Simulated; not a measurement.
Single-point calculation, with input and output: P

The run: single-point calculation of P (Pmna, 4 atoms in the cell). Method and program: DFT r2SCAN, scalar-relativistic, plane waves, PAW, no spin polarisation.

The structure derives from a Materials Project entry. Figures and captions count atoms from 1; the log counts them from 0 in places.

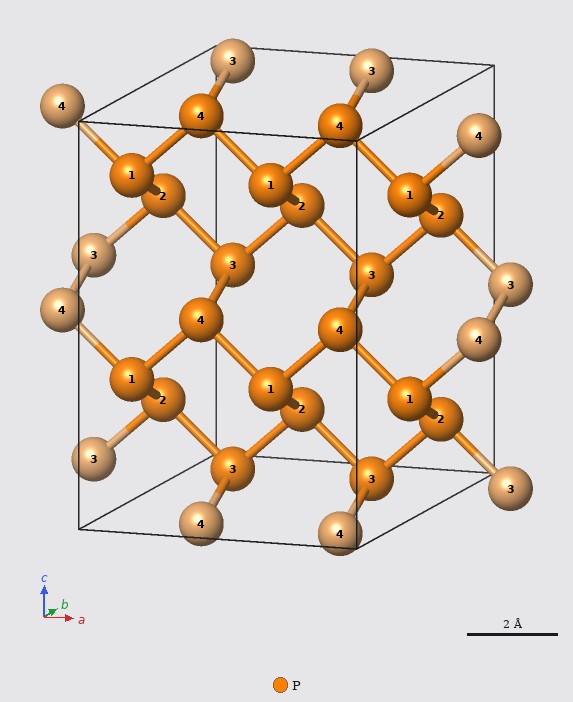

The structure (ball-and-stick view of the 2 × 2 repeat of the cell, with the vacuum cut short, seen slightly off an axis; neighbours outside the cell are drawn fainter; atoms are numbered from 1 in the order of the input). An atom can appear more than once, as a periodic image.

### The input
```yaml
crystal:
  lattice:
    - [3.28372772, 0.0, 0.0]
    - [0.0, 34.85703099, 0.0]
    - [0.0, 0.0, 4.63208471]
  atoms:
    - { symbol: P, position: [0.0, 0.97026143, 0.59215072] }
    - { symbol: P, position: [0.0, 0.02973857, 0.40784928] }
    - { symbol: P, position: [0.5, 0.02973857, 0.09215072] }
    - { symbol: P, position: [0.5, 0.97026143, 0.90784928] }
basis:
  ecutwfc: 500
kpoints:
  mp_grid: { grid: [6, 1, 4] }
hamiltonian:
  xc: r2scan
scf:
  occupations: { method: gaussian, width: 0.1 }
output:
  forces: true
  stress: true
  eigenvalues: true
```

Launch command:
```bash
dft run input.yaml --threads 2 --pin off --max-ram 5120MiB --backend cpu --events-out ev --progress --plain --runs-dir out
```

### The program's output
```
Engine: dft, aarch64-unknown-linux-gnu
Pseudopotentials: kind: paw
Pseudopotential: P, paw, valence charge 5, recommended cutoff 500 eV (meta_gga), P.paw
Functional definition: r2SCAN
  parameter k0 = 0.174
  parameter k1 = 0.065
  parameter a1 = 4.9479
  exchange = r2scan_x(k0 = k0, k1 = k1, a1 = a1)
  correlation = r2scan_c
Crystal: 4 atoms, lattice volume = 530.193 Å³
Basis set: ecut = 500 eV, 13393 PW (Γ), exchange–correlation on 96×1024×144 points (64 copies of the dense FFT grid, shifted against one another)
Bands: 14, of which v1, the nominal top of the filled ones, is band 10 counted from 1 (9 counted from 0)
Symmetry: 8 space group operations
Space group: Pmna (ITA 53), of the structure as read, at distance tolerance 8.1e-5 Å
k-points: 12 of 24
Non-local potential: P, projectors of the file, l = 0: 2, l = 1: 2, l = 2: 2
PAW form: soft (Blöchl's): semilocal exchange-correlation on the pseudo side does not see the compensation charge
PAW frozen core: P, regenerated for the run's functional (the file was generated under x = pbe(κ = 0.804, μ = 0.2195149727645171), c = pbe(β = 0.06672455060314922))
PAW one-centre angular grid: P, 302 points (default); XC on 160 Gauss nodes
Initial density: superposition of atomic densities (neutral atoms: chi_scale 0, normalization atom), corrected by the library's trained network
Initial wavefunctions: pseudopotential atomic-orbital guess
Functional: x = r2scan, c = r2scan; τ floored in thin density (d = 2e-4 eV/Å³)
SCF iter   1: F=—  HF=-3036.476278 eV  |F-HF|=—  |Δ(HF+E_count)|=         —  Δρ=2.05e-3  dr2=3.33e-2  dr2_τ=3.43e-2  ethr=1.77e-3  ⟨swp⟩=10.6  Hψ=1482  notcnv=0
preconditioner: auto → Resta (q_TF=auto, 1.580 Å⁻¹)  ε∞=1.6  [insulator: Δε(μ)=1.082 eV  Ē_g=9.454 eV  σ=0.100 eV  W_gap=1.00  n_scr=34 (ndim 8)  ℏωp=7.2 eV  f_vac=0.806  D(μ)=0.00/eV (n_scr^D=0)  ε∞_Penn≈1.6  vacuum switching on, ρ_ref=6.5e-3 e/Å³]
SCF iter   2: F=—  HF=-3036.500150 eV  |F-HF|=—  |Δ(HF+E_count)|=   2.39e-2  Δρ=9.82e-4  dr2=3.54e-3  dr2_τ=1.15e-4  ethr=1.67e-4  ⟨swp⟩=2.5  Hψ=430  notcnv=0
SCF iter   3: F=—  HF=-3036.500686 eV  |F-HF|=—  |Δ(HF+E_count)|=   5.36e-4  Δρ=3.33e-4  dr2=4.45e-4  dr2_τ=1.37e-5  ethr=1.77e-5  ⟨swp⟩=2.8  Hψ=299  notcnv=0
SCF iter   4: F=—  HF=-3036.500854 eV  |F-HF|=—  |Δ(HF+E_count)|=   1.68e-4  Δρ=6.37e-5  dr2=1.94e-5  dr2_τ=8.62e-7  ethr=2.23e-6  ⟨swp⟩=2.2  Hψ=256  notcnv=0
SCF iter   5: F=—  HF=-3036.500924 eV  |F-HF|=—  |Δ(HF+E_count)|=   7.01e-5  Δρ=1.22e-5  dr2=7.49e-7  dr2_τ=3.17e-8  ethr=9.72e-8  ⟨swp⟩=2.5  Hψ=327  notcnv=0
SCF iter   6: F=-3036.500926 eV  HF=-3036.500926 eV  |F-HF|=6.94e-8  |Δ(HF+E_count)|=   2.01e-6  Δρ=1.76e-6  dr2=1.71e-8  dr2_τ=3.62e-10  ethr=5.00e-10  ⟨swp⟩=9.3  Hψ=1084  notcnv=0
SCF 1 converged in 6 iterations: F = -3036.500926 eV  dr2 = 1.71e-8
  greatest PAW one-centre occupation: 0.804 electrons in one spin orbital (limit 2), on the P atom at site 3 (counted from 0), in its partial waves of l = 0
```

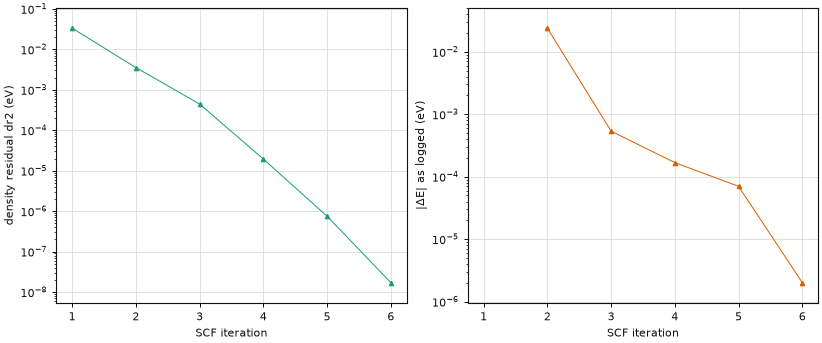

Convergence of the self-consistent field: density residual dr2 and size of the energy change against the SCF iteration. The residual falls at every step.

```
SCF converged after 6 iterations
Free energy (F): -3036.500926 eV
Harris-Foulkes:  -3036.500926 eV  (|F-HF|=6.94e-8)
Internal energy: -3036.500926 eV  (E = F + TS)
E sigma→0 (E₀):  -3036.500926 eV
Fermi energy:    -2.894438 eV
--- Per-component energies (eV) ---
  E_band       = -199.616512
  E_kinetic    = 279.980987
  E_local      = -11035.651919  (includes V_loc(G=0)·N_el)
  E_nonlocal   = 133.297344
  E_hartree    = 5350.761591
  E_xc         = -232.556100
  E_vxc        = -259.834094  (∫ρ·V_xc dr)
  E_paw        = -2303.088592  (= ΣΔE_a)
  E_vpaw       = -31.374100  (= ΣTr[D̂ρ^β])
  E_aug_tail   = 0.000002  (compensation charges beyond the density's cutoff)
  E_vtau       = 12.438320  (kinetic-family band-sum trace: ∫τ·v_τ [+ j·A + Jᵃ·Aᵃ] dr)
  E_ewald      = 4771.119130
  E_core_change = -0.363369  (= ΣΔE_core)
  E_smearing   = -0.000000  (= −TS)
  E_closure    = 0.000000  (closes the sum)
  Σ components = -3036.500926   (vs F -3036.500926, Δ=0.00e0)
--- Forces (eV/Å), atoms counted from 1 ---
  atom   1  P      0.00000000    -0.04232253    -0.09808352
  atom   2  P      0.00000000     0.04232253     0.09808352
  atom   3  P      0.00000000     0.04232253    -0.09808352
  atom   4  P      0.00000000    -0.04232253     0.09808352
  max |Σ_I F_I| component: 0.00e0 eV/Å
--- Stress (GPa, compression-positive) ---
        0.164151       0.000000       0.000000
        0.000000       0.053062       0.000000
        0.000000       0.000000       0.114424
  P = ⅓ Tr σ = 0.1105 GPa (1.105 kbar)
--- Band table (eV; the first three rows and the last of 12) ---
  k-point 0: bands = ["-19.3640", "-16.7432", "-13.1779", "-9.5301", "-8.2395", "-8.2279", "-7.1405", "-5.4680", "-5.1503", "-3.4450", "-2.3439", "-1.6587", "-0.5522", "0.0391"]
  k-point 1: bands = ["-19.0559", "-17.2073", "-13.0822", "-10.7428", "-7.6352", "-7.0799", "-6.9080", "-5.7084", "-4.8842", "-4.2683", "-1.4322", "-1.0306", "-1.0092", "0.0025"]
  k-point 2: bands = ["-18.2173", "-18.2173", "-12.2639", "-12.2639", "-6.4999", "-6.4999", "-6.3174", "-6.3174", "-4.9167", "-4.9167", "-1.0988", "-1.0988", "0.5170", "0.5170"]
  k-point 11: bands = ["-15.9996", "-15.9996", "-13.9183", "-13.9183", "-8.7722", "-8.7722", "-8.1702", "-8.1702", "-4.5910", "-4.5910", "-0.8753", "-0.8753", "0.5843", "0.5843"]
```

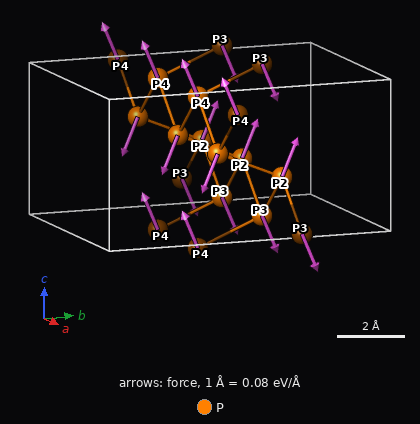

Forces on the atoms as pink arrows (ball-and-stick view of the 2 × 1 repeat of the cell, with the vacuum cut short, seen slightly off an axis; neighbours outside the cell are drawn fainter; atoms are numbered from 1 in the order of the input). The largest act on all 4 P atoms (0.11 eV/Å). The geometry is not a stationary point of this energy.

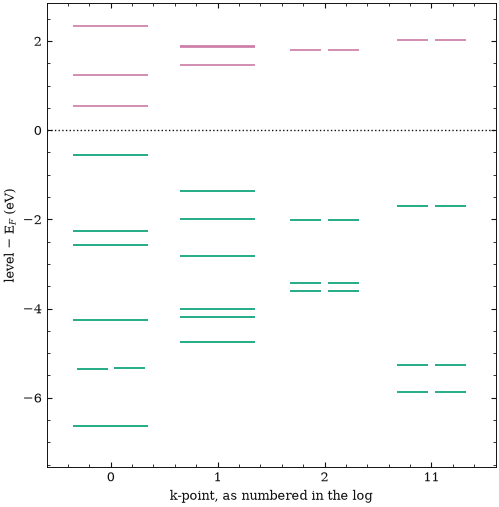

Kohn–Sham levels near the Fermi level (dotted) at the few k-points that the log prints; levels within 0.02 eV of each other stand side by side. Among these points the highest filled and lowest empty levels are 1.10 eV apart, which is the gap on the mesh.

### Results in brief

```json
{"quantity": "outcome", "value": "converged"}
{"quantity": "space group (tolerance 0.01 Å)", "value": "Pmna (53)"}
{"quantity": "electrons treated", "value": "20"}
{"quantity": "free energy", "value": "−3036.5009 eV"}
{"quantity": "Fermi energy", "value": "−2.894 eV"}
{"quantity": "gap on the k-point mesh", "value": "1.10 eV"}
{"quantity": "pressure", "value": "0.11 GPa"}
{"quantity": "largest force (length of the vector)", "value": "0.107 eV/Å"}
{"quantity": "hardware", "value": "2 threads of Arm Neoverse V2, 24 GiB of memory available, shared host"}
{"quantity": "wall time", "value": "8.2 s (CPU time 16 s)"}
{"quantity": "peak memory", "value": "1.5 GiB"}
```
